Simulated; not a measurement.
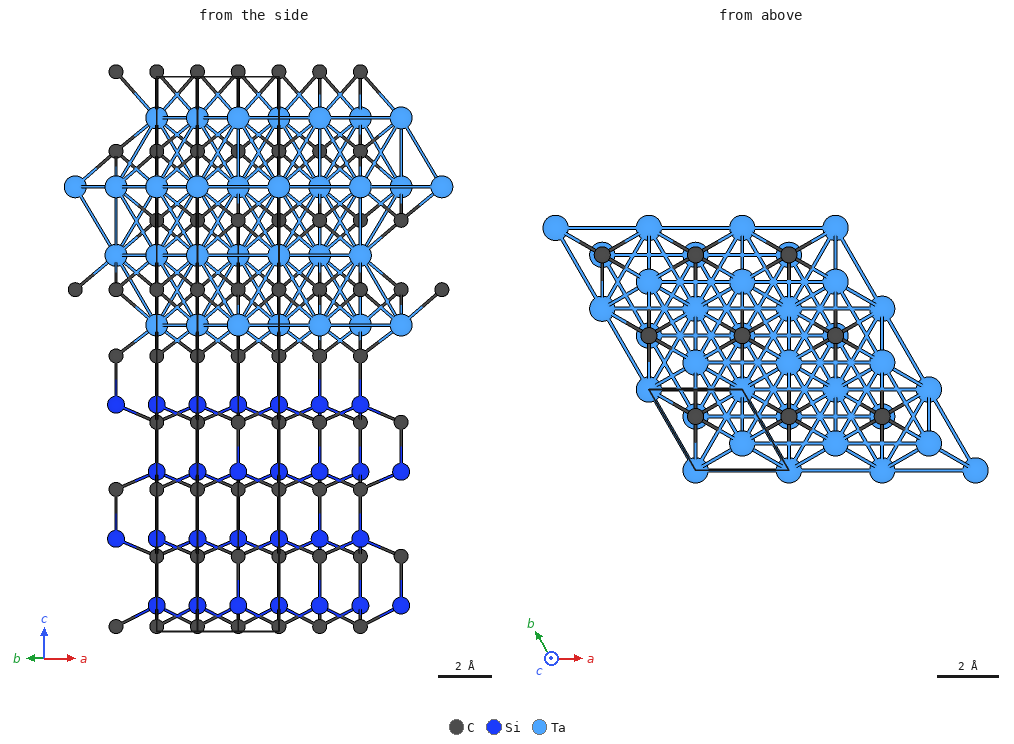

A ball-and-stick picture of a periodic stack of two materials, seen from the side and from above; the box is the simulation cell in a reduced setting, and 3×3 cells are drawn in the plane (a layer on the cell's face shows at both ends).

Which crystals and which planes make up the interface?

SiC (0 0 1) (P6_3mc, 8 atoms) and TaC (1 1 1) (Fm-3m, 8 atoms).

Give the in-plane cell and the period of the stack.

The in-plane vectors are 3.08 and 3.08 Å long, those of SiC, to which TaC is strained; the stack repeats after 20.9 Å.

The atoms and the stacking vector were relaxed with the program, DFT PBEsol, scalar-relativistic, plane waves, PAW, the in-plane cell held. The two parents, named as they started, are listed structures, not always the stable forms, and thin layers can change their stacking on relaxation.

Cost: the PBEsol cell relaxation behind this (16 atoms in its input) took 18 min of wall time on 2 threads of Arm Neoverse N1, with a peak memory of 1.1 GiB. The host was shared with other jobs. The program was a development build.
